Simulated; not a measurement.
# Na₃InCl₆: crystal structure

Na₃InCl₆ in the trigonal space group P3̄1c, with a = 6.900 Å and c = 12.372 Å. The picture shows the structure after relaxing cell and atoms with PBEsol.

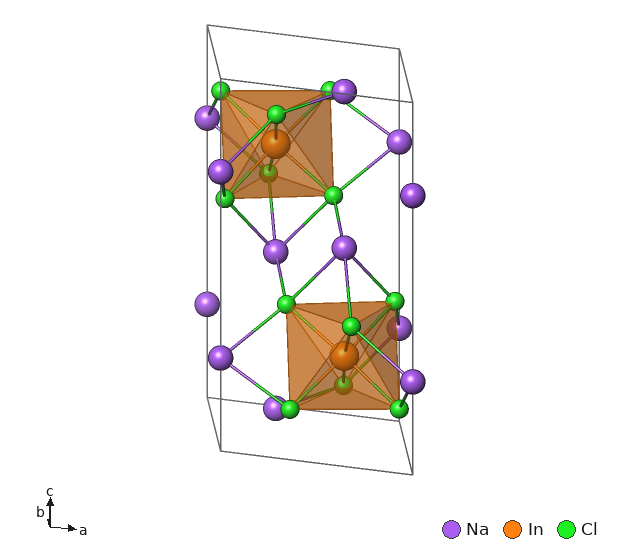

The In atoms sit inside the shaded polyhedra. Thin lines mark the conventional cell.

Of the 6 Na atoms in the cell, 4 have six Cl neighbours, three at 2.76 Å and three at 2.91 Å. The other 2 have six Cl neighbours, 2.80 Å away, at the corners of a distorted octahedron. Around each In lie six Cl, at the corners of an octahedron, 2.53 Å away. No two InCl₆ octahedra have an atom in common. Each Cl is bound to one In and three Na. The bonds link all atoms into one three-dimensional net.

The conventional cell holds 2 formula units in 510.1 Å³, which makes a density of 2.58 g/cm³. Whether Na₃InCl₆ takes this structure at room conditions isn't tested here.

Measured cost: 32 s on 4 threads of Arm Neoverse V1, shared host (cell relaxation, PBEsol, Na3InCl6, 20 atoms, k-mesh 5×5×3, cutoff 420 eV).
